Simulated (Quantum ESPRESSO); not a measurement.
**Geometry relaxation of CoIr (part 1 of 2)**

System: CoIr (2 atoms in the cell).
Method: Kohn-Sham DFT of a periodic cell, PBEsol, GBRV 1.5 PBEsol, spin-polarised (Quantum ESPRESSO 7.5).

The structure derives from a Materials Project entry.

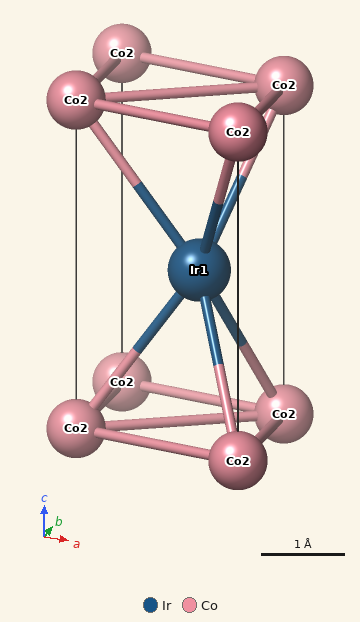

**Figure 1.** The input geometry (ball-and-stick view of the cell of the calculation, seen slightly off an axis; atoms are numbered from 1 in the order of the input).

The input:
```
&CONTROL
  calculation = 'relax'
  prefix = 'pwscf'
  outdir = './tmp'
  pseudo_dir = './pseudo'
  tprnfor = .true.
  tstress = .true.
  disk_io = 'low'
  nstep = 40
  forc_conv_thr = 0.0004
  etot_conv_thr = 1d-05
/
&SYSTEM
  ibrav = 0
  celldm(1) = 8
  nat = 2
  ntyp = 2
  ecutwfc = 56
  ecutrho = 448
  nbnd = 27
  occupations = 'smearing'
  smearing = 'fd'
  degauss = 0.00367493
  nspin = 2
  starting_magnetization(1) = 0.04
  starting_magnetization(2) = 0.1176
/
&ELECTRONS
  conv_thr = 4d-10
  electron_maxstep = 120
  mixing_beta = 0.3
/
&IONS
  ion_dynamics = 'bfgs'
/
ATOMIC_SPECIES
Ir   192.2170 ir_pbesol_v1.2.uspp.F.UPF
Co    58.9332 co_pbesol_v1.2.uspp.F.UPF
CELL_PARAMETERS alat
  0.6317920971918  -0.0031589604873   0.0000000000000
 -0.3186317886305   0.5487274863311   0.0000000000000
  0.0000000000000   0.0000000000000   0.9690801388157
ATOMIC_POSITIONS crystal
Ir     0.6666666667    0.3333333333    0.5000000000
Co     0.0000000000    0.0000000000    0.0000000000
K_POINTS automatic
6 6 4 0 0 0
```

Hardware: 2 threads of AMD EPYC 7571, 64 GiB of memory available, shared host.

Command:
```bash
OMP_NUM_THREADS=1 mpirun -n 2 pw.x -nk 2 -in pw.in > pw.out
```

The program's output:
```
This program is part of the open-source Quantum ESPRESSO suite
     for quantum simulation of materials; please cite
         "P. Giannozzi et al., J. Phys.:Condens. Matter 21 395502 (2009);
         "P. Giannozzi et al., J. Phys.:Condens. Matter 29 465901 (2017);
         "P. Giannozzi et al., J. Chem. Phys. 152 154105 (2020);
          URL
     in publications or presentations arising from this work. More details at

     Message from routine setup:
     using ibrav=0 with symmetry is DISCOURAGED, use correct ibrav instead

     K-points division:     npool     =       2
     Subspace diagonalization in iterative solution of the eigenvalue problem:
     a serial algorithm will be used

     G-vector sticks info
     --------------------
     sticks:   dense  smooth     PW     G-vecs:    dense   smooth      PW
     Sum         787     387    139                27371     9655    1947

     Using Slab Decomposition

     bravais-lattice index     =            0
     lattice parameter (alat)  =       8.0000  a.u.
     unit-cell volume          =     171.5133 (a.u.)^3
     number of atoms/cell      =            2
     number of atomic types    =            2
     number of electrons       =        32.00
     number of Kohn-Sham states=           27
     kinetic-energy cutoff     =      56.0000  Ry
     charge density cutoff     =     448.0000  Ry
     scf convergence threshold =      4.0E-10
     mixing beta               =       0.3000
     number of iterations used =            8  plain     mixing
     energy convergence thresh.=      1.0E-05
     force convergence thresh. =      4.0E-04
     Exchange-correlation= SLA  PW   PSX  PSC
                           (   1   4  10   8   0   0   0)
     nstep                     =           40

     celldm(1)=   8.000000  celldm(2)=   0.000000  celldm(3)=   0.000000
     celldm(4)=   0.000000  celldm(5)=   0.000000  celldm(6)=   0.000000

     crystal axes: (cart. coord. in units of alat)
               a(1) = (   0.631792  -0.003159   0.000000 )
               a(2) = (  -0.318632   0.548727   0.000000 )
               a(3) = (   0.000000   0.000000   0.969080 )

     reciprocal axes: (cart. coord. in units 2 pi/alat)
               b(1) = (  1.587408  0.921767 -0.000000 )
               b(2) = (  0.009139  1.827705 -0.000000 )
               b(3) = ( -0.000000 -0.000000  1.031906 )

     PseudoPot. # 1 for Ir read from file:
     ir_pbesol_v1.2.uspp.F.UPF
     Pseudo is Ultrasoft + core correction, Zval = 15.0
     Generated by new atomic code, or converted to UPF format
     Using radial grid of  983 points,  7 beta functions with:
                l(1) =   0
                l(2) =   0
                l(3) =   1
                l(4) =   1
                l(5) =   1
                l(6) =   2
                l(7) =   2
     Q(r) pseudized with  8 coefficients,  rinner =    1.400   1.400   1.400
                                                       1.400   1.400

     PseudoPot. # 2 for Co read from file:
     co_pbesol_v1.2.uspp.F.UPF
     Pseudo is Ultrasoft + core correction, Zval = 17.0
     Generated by new atomic code, or converted to UPF format
     Using radial grid of  863 points,  6 beta functions with:
                l(1) =   0
                l(2) =   0
                l(3) =   1
                l(4) =   1
                l(5) =   2
                l(6) =   2
     Q(r) pseudized with  8 coefficients,  rinner =    1.200   1.200   1.200
                                                       1.200   1.200

     atomic species   valence    mass     pseudopotential
     Ir               15.00   192.21700     Ir( 1.00)
     Co               17.00    58.93320     Co( 1.00)

     Starting magnetic structure
     atomic species   magnetization
     Ir              0.040
     Co              0.118

      2 Sym. Ops. (no inversion) found

   Cartesian axes

     site n.     atom                  positions (alat units)
         1        Ir     tau(   1) = (   0.3149841   0.1808032   0.4845401  )
         2        Co     tau(   2) = (   0.0000000   0.0000000   0.0000000  )

     number of k points=    60  Fermi-Dirac smearing, width (Ry)=  0.0037
                       cart. coord. in units 2pi/alat
        k(    1) = (   0.0000000   0.0000000   0.0000000), wk =   0.0069444
        k(    2) = (   0.0000000   0.0000000   0.2579766), wk =   0.0138889
        k(    3) = (   0.0000000   0.0000000  -0.5159532), wk =   0.0069444
        k(    4) = (   0.0015231   0.3046175   0.0000000), wk =   0.0138889
        k(    5) = (   0.0015231   0.3046175   0.2579766), wk =   0.0277778
        k(    6) = (   0.0015231   0.3046175  -0.5159532), wk =   0.0138889
        k(    7) = (   0.0030462   0.6092349   0.0000000), wk =   0.0138889
        k(    8) = (   0.0030462   0.6092349   0.2579766), wk =   0.0277778
        k(    9) = (   0.0030462   0.6092349  -0.5159532), wk =   0.0138889
        k(   10) = (  -0.0045693  -0.9138524   0.0000000), wk =   0.0069444
        k(   11) = (  -0.0045693  -0.9138524   0.2579766), wk =   0.0138889
        k(   12) = (  -0.0045693  -0.9138524  -0.5159532), wk =   0.0069444
        k(   13) = (   0.2645680   0.1536278   0.0000000), wk =   0.0138889
        k(   14) = (   0.2645680   0.1536278   0.2579766), wk =   0.0277778
        k(   15) = (   0.2645680   0.1536278  -0.5159532), wk =   0.0138889
        k(   16) = (   0.2660911   0.4582452   0.0000000), wk =   0.0138889
        k(   17) = (   0.2660911   0.4582452   0.2579766), wk =   0.0277778
        k(   18) = (   0.2660911   0.4582452  -0.5159532), wk =   0.0138889
        k(   19) = (   0.2676142   0.7628627   0.0000000), wk =   0.0138889
        k(   20) = (   0.2676142   0.7628627   0.2579766), wk =   0.0277778
        k(   21) = (   0.2676142   0.7628627  -0.5159532), wk =   0.0138889
        k(   22) = (   0.2599987  -0.7602246   0.0000000), wk =   0.0138889
        k(   23) = (   0.2599987  -0.7602246   0.2579766), wk =   0.0277778
        k(   24) = (   0.2599987  -0.7602246  -0.5159532), wk =   0.0138889
        k(   25) = (   0.2615218  -0.4556072   0.0000000), wk =   0.0138889
        k(   26) = (   0.2615218  -0.4556072   0.2579766), wk =   0.0277778
        k(   27) = (   0.2615218  -0.4556072  -0.5159532), wk =   0.0138889
        k(   28) = (   0.2630449  -0.1509897   0.0000000), wk =   0.0138889
        k(   29) = (   0.2630449  -0.1509897   0.2579766), wk =   0.0277778
        k(   30) = (   0.2630449  -0.1509897  -0.5159532), wk =   0.0138889
        k(   31) = (   0.5291360   0.3072555   0.0000000), wk =   0.0138889
        k(   32) = (   0.5291360   0.3072555   0.2579766), wk =   0.0277778
        k(   33) = (   0.5291360   0.3072555  -0.5159532), wk =   0.0138889
        k(   34) = (   0.5306591   0.6118730   0.0000000), wk =   0.0138889
        k(   35) = (   0.5306591   0.6118730   0.2579766), wk =   0.0277778
        k(   36) = (   0.5306591   0.6118730  -0.5159532), wk =   0.0138889
        k(   37) = (   0.5321822   0.9164904   0.0000000), wk =   0.0138889
        k(   38) = (   0.5321822   0.9164904   0.2579766), wk =   0.0277778
        k(   39) = (   0.5321822   0.9164904  -0.5159532), wk =   0.0138889
        k(   40) = (   0.5245667  -0.6065968   0.0000000), wk =   0.0138889
        k(   41) = (   0.5245667  -0.6065968   0.2579766), wk =   0.0277778
        k(   42) = (   0.5245667  -0.6065968  -0.5159532), wk =   0.0138889
        k(   43) = (   0.5260898  -0.3019794   0.0000000), wk =   0.0138889
        k(   44) = (   0.5260898  -0.3019794   0.2579766), wk =   0.0277778
        k(   45) = (   0.5260898  -0.3019794  -0.5159532), wk =   0.0138889
        k(   46) = (   0.5276129   0.0026381   0.0000000), wk =   0.0138889
        k(   47) = (   0.5276129   0.0026381   0.2579766), wk =   0.0277778
        k(   48) = (   0.5276129   0.0026381  -0.5159532), wk =   0.0138889
        k(   49) = (  -0.7937040  -0.4608833   0.0000000), wk =   0.0069444
        k(   50) = (  -0.7937040  -0.4608833   0.2579766), wk =   0.0138889
        k(   51) = (  -0.7937040  -0.4608833  -0.5159532), wk =   0.0069444
        k(   52) = (  -0.7921809  -0.1562658   0.0000000), wk =   0.0138889
        k(   53) = (  -0.7921809  -0.1562658   0.2579766), wk =   0.0277778
        k(   54) = (  -0.7921809  -0.1562658  -0.5159532), wk =   0.0138889
        k(   55) = (  -0.7906578   0.1483516   0.0000000), wk =   0.0138889
        k(   56) = (  -0.7906578   0.1483516   0.2579766), wk =   0.0277778
        k(   57) = (  -0.7906578   0.1483516  -0.5159532), wk =   0.0138889
        k(   58) = (  -0.7982733  -1.3747356   0.0000000), wk =   0.0069444
        k(   59) = (  -0.7982733  -1.3747356   0.2579766), wk =   0.0138889
        k(   60) = (  -0.7982733  -1.3747356  -0.5159532), wk =   0.0069444

     Dense  grid:    27371 G-vectors     FFT dimensions: (  36,  36,  54)

     Smooth grid:     9655 G-vectors     FFT dimensions: (  25,  25,  40)

     Check: negative core charge=   -0.000014
     Generating pointlists ...
     new r_m :   0.2498 (alat units)  1.9983 (a.u.) for type    1
     new r_m :   0.2498 (alat units)  1.9983 (a.u.) for type    2

     Initial potential from superposition of free atoms

     starting charge      30.5000, renormalised to      32.0000

     negative rho (up, down):  1.961E-01 1.810E-01
     Starting wfcs are   25 randomized atomic wfcs +    2 random wfcs

     Self-consistent Calculation

     iteration #  1     ecut=    56.00 Ry     beta= 0.30
     Davidson diagonalization with overlap
     ethr =  1.00E-02,  avg # of iterations =  5.5

     negative rho (up, down):  1.811E-01 1.677E-01

     total energy              =    -478.25285893 Ry
     estimated scf accuracy    <       7.09203712 Ry

     total magnetization       =     1.68 Bohr mag/cell
     absolute magnetization    =     1.73 Bohr mag/cell

     iteration #  2     ecut=    56.00 Ry     beta= 0.30
     Davidson diagonalization with overlap
     ethr =  1.00E-02,  avg # of iterations =  2.0

     negative rho (up, down):  1.718E-01 1.596E-01

     total energy              =    -478.85212676 Ry
     estimated scf accuracy    <      12.26202386 Ry

     total magnetization       =     0.25 Bohr mag/cell
     absolute magnetization    =     0.30 Bohr mag/cell

     iteration #  3     ecut=    56.00 Ry     beta= 0.30
     Davidson diagonalization with overlap
     ethr =  1.00E-02,  avg # of iterations =  1.6

     negative rho (up, down):  1.668E-01 1.551E-01

     total energy              =    -479.84197149 Ry
     estimated scf accuracy    <       0.74714392 Ry

     total magnetization       =     2.13 Bohr mag/cell
     absolute magnetization    =     2.23 Bohr mag/cell

     iteration #  4     ecut=    56.00 Ry     beta= 0.30
     Davidson diagonalization with overlap
     ethr =  2.33E-03,  avg # of iterations =  2.5

     negative rho (up, down):  1.632E-01 1.511E-01

     total energy              =    -479.87474342 Ry
     estimated scf accuracy    <       0.29613012 Ry

     total magnetization       =     1.54 Bohr mag/cell
     absolute magnetization    =     1.66 Bohr mag/cell

     iteration #  5     ecut=    56.00 Ry     beta= 0.30
     Davidson diagonalization with overlap
     ethr =  9.25E-04,  avg # of iterations =  2.4

     negative rho (up, down):  1.625E-01 1.501E-01

     total energy              =    -479.90844274 Ry
     estimated scf accuracy    <       0.44763819 Ry

     total magnetization       =     2.21 Bohr mag/cell
     absolute magnetization    =     2.33 Bohr mag/cell

     iteration #  6     ecut=    56.00 Ry     beta= 0.30
     Davidson diagonalization with overlap
     ethr =  9.25E-04,  avg # of iterations =  1.1

     negative rho (up, down):  1.625E-01 1.501E-01

     total energy              =    -479.92747381 Ry
     estimated scf accuracy    <       0.00970244 Ry

     total magnetization       =     2.00 Bohr mag/cell
     absolute magnetization    =     2.15 Bohr mag/cell

     iteration #  7     ecut=    56.00 Ry     beta= 0.30
     Davidson diagonalization with overlap
     ethr =  3.03E-05,  avg # of iterations =  1.5

     negative rho (up, down):  1.629E-01 1.496E-01

     total energy              =    -479.92662921 Ry
     estimated scf accuracy    <       0.00875028 Ry

     total magnetization       =     2.00 Bohr mag/cell
     absolute magnetization    =     2.15 Bohr mag/cell

     iteration #  8     ecut=    56.00 Ry     beta= 0.30
     Davidson diagonalization with overlap
     ethr =  2.73E-05,  avg # of iterations =  1.0

     negative rho (up, down):  1.631E-01 1.483E-01

     total energy              =    -479.92719645 Ry
     estimated scf accuracy    <       0.00399638 Ry

     total magnetization       =     1.96 Bohr mag/cell
     absolute magnetization    =     2.12 Bohr mag/cell

     iteration #  9     ecut=    56.00 Ry     beta= 0.30
     Davidson diagonalization with overlap
     ethr =  1.25E-05,  avg # of iterations =  1.0

     negative rho (up, down):  1.632E-01 1.482E-01

     total energy              =    -479.92837641 Ry
     estimated scf accuracy    <       0.00395724 Ry

     total magnetization       =     2.07 Bohr mag/cell
     absolute magnetization    =     2.25 Bohr mag/cell

     iteration # 10     ecut=    56.00 Ry     beta= 0.30
     Davidson diagonalization with overlap
     ethr =  1.24E-05,  avg # of iterations =  1.0

     negative rho (up, down):  1.635E-01 1.479E-01

     total energy              =    -479.92777047 Ry
     estimated scf accuracy    <       0.01187383 Ry

     total magnetization       =     2.09 Bohr mag/cell
     absolute magnetization    =     2.27 Bohr mag/cell

     iteration # 11     ecut=    56.00 Ry     beta= 0.30
     Davidson diagonalization with overlap
     ethr =  1.24E-05,  avg # of iterations =  1.0

     negative rho (up, down):  1.638E-01 1.478E-01

     total energy              =    -479.92780164 Ry
     estimated scf accuracy    <       0.00183707 Ry

     total magnetization       =     2.10 Bohr mag/cell
     absolute magnetization    =     2.29 Bohr mag/cell

     iteration # 12     ecut=    56.00 Ry     beta= 0.30
     Davidson diagonalization with overlap
     ethr =  5.74E-06,  avg # of iterations =  1.1

     negative rho (up, down):  1.638E-01 1.477E-01

     total energy              =    -479.92794458 Ry
     estimated scf accuracy    <       0.00023254 Ry

     total magnetization       =     2.10 Bohr mag/cell
     absolute magnetization    =     2.30 Bohr mag/cell

     iteration # 13     ecut=    56.00 Ry     beta= 0.30
     Davidson diagonalization with overlap
     ethr =  7.27E-07,  avg # of iterations =  1.0

     negative rho (up, down):  1.642E-01 1.474E-01

     total energy              =    -479.92795738 Ry
     estimated scf accuracy    <       0.00002479 Ry

     total magnetization       =     2.10 Bohr mag/cell
     absolute magnetization    =     2.30 Bohr mag/cell

     iteration # 14     ecut=    56.00 Ry     beta= 0.30
     Davidson diagonalization with overlap
     ethr =  7.75E-08,  avg # of iterations =  1.5

     negative rho (up, down):  1.642E-01 1.474E-01

     total energy              =    -479.92796283 Ry
     estimated scf accuracy    <       0.00000837 Ry

     total magnetization       =     2.12 Bohr mag/cell
     absolute magnetization    =     2.31 Bohr mag/cell

     iteration # 15     ecut=    56.00 Ry     beta= 0.30
     Davidson diagonalization with overlap
     ethr =  2.61E-08,  avg # of iterations =  1.0

     negative rho (up, down):  1.642E-01 1.474E-01

     total energy              =    -479.92796482 Ry
     estimated scf accuracy    <       0.00000908 Ry

     total magnetization       =     2.12 Bohr mag/cell
     absolute magnetization    =     2.31 Bohr mag/cell

     iteration # 16     ecut=    56.00 Ry     beta= 0.30
     Davidson diagonalization with overlap
     ethr =  2.61E-08,  avg # of iterations =  1.0

     negative rho (up, down):  1.643E-01 1.473E-01

     total energy              =    -479.92796448 Ry
     estimated scf accuracy    <       0.00000377 Ry

     total magnetization       =     2.12 Bohr mag/cell
     absolute magnetization    =     2.31 Bohr mag/cell

     iteration # 17     ecut=    56.00 Ry     beta= 0.30
     Davidson diagonalization with overlap
     ethr =  1.18E-08,  avg # of iterations =  1.0

     negative rho (up, down):  1.643E-01 1.473E-01

     total energy              =    -479.92796500 Ry
     estimated scf accuracy    <       0.00000036 Ry

     total magnetization       =     2.12 Bohr mag/cell
     absolute magnetization    =     2.32 Bohr mag/cell

     iteration # 18     ecut=    56.00 Ry     beta= 0.30
     Davidson diagonalization with overlap
     ethr =  1.11E-09,  avg # of iterations =  1.0

     negative rho (up, down):  1.643E-01 1.473E-01

     total energy              =    -479.92796507 Ry
     estimated scf accuracy    <          6.9E-09 Ry
```

Run time: the PBEsol relaxation behind this (2 atoms in its input) took 3.4 min of wall time on 2 MPI ranks of AMD EPYC 7571. The machine was shared with other jobs.
